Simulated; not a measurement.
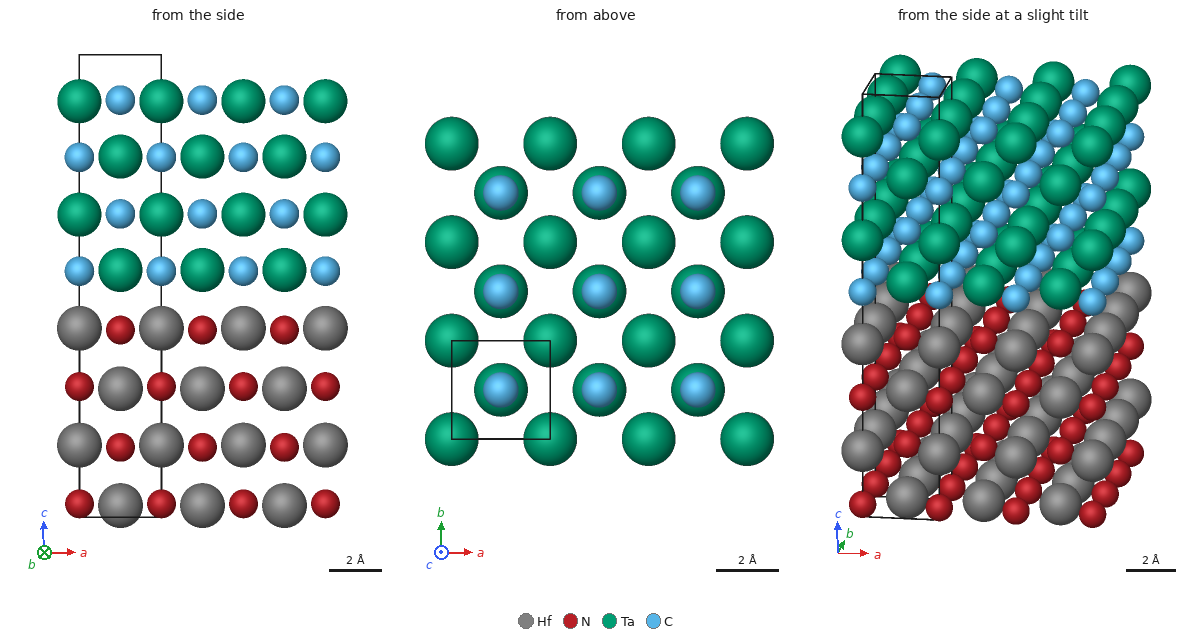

A spheres-only picture of a periodic stack of two materials, seen from the side, from above and from the side at a slight tilt; the box is the simulation cell in a reduced setting, and 3×3 cells are drawn in the plane (a layer on the cell's face shows at both ends).

Question: Which crystals and which planes make up the interface?

Answer: HfN (1 0 0) (Fm-3m, 8 atoms) and TaC (1 0 0) (Fm-3m, 8 atoms).

Question: Give the in-plane cell and the period of the stack.

Answer: The in-plane vectors are 3.20 and 3.20 Å long, those of HfN, to which TaC is strained; the stack repeats after 18.1 Å.

The atoms and the stacking vector were relaxed with the program, DFT r2SCAN, scalar-relativistic, plane waves, PAW, the in-plane cell held. The two parents, named as they started, are listed structures, not always the stable forms, and thin layers can change their stacking on relaxation.

The r2SCAN cell relaxation behind this (16 atoms in its input) took 14 min of wall time on 2 threads of Arm Neoverse V2, with a peak memory of 2.1 GiB. The host was shared, and the program was a development build.
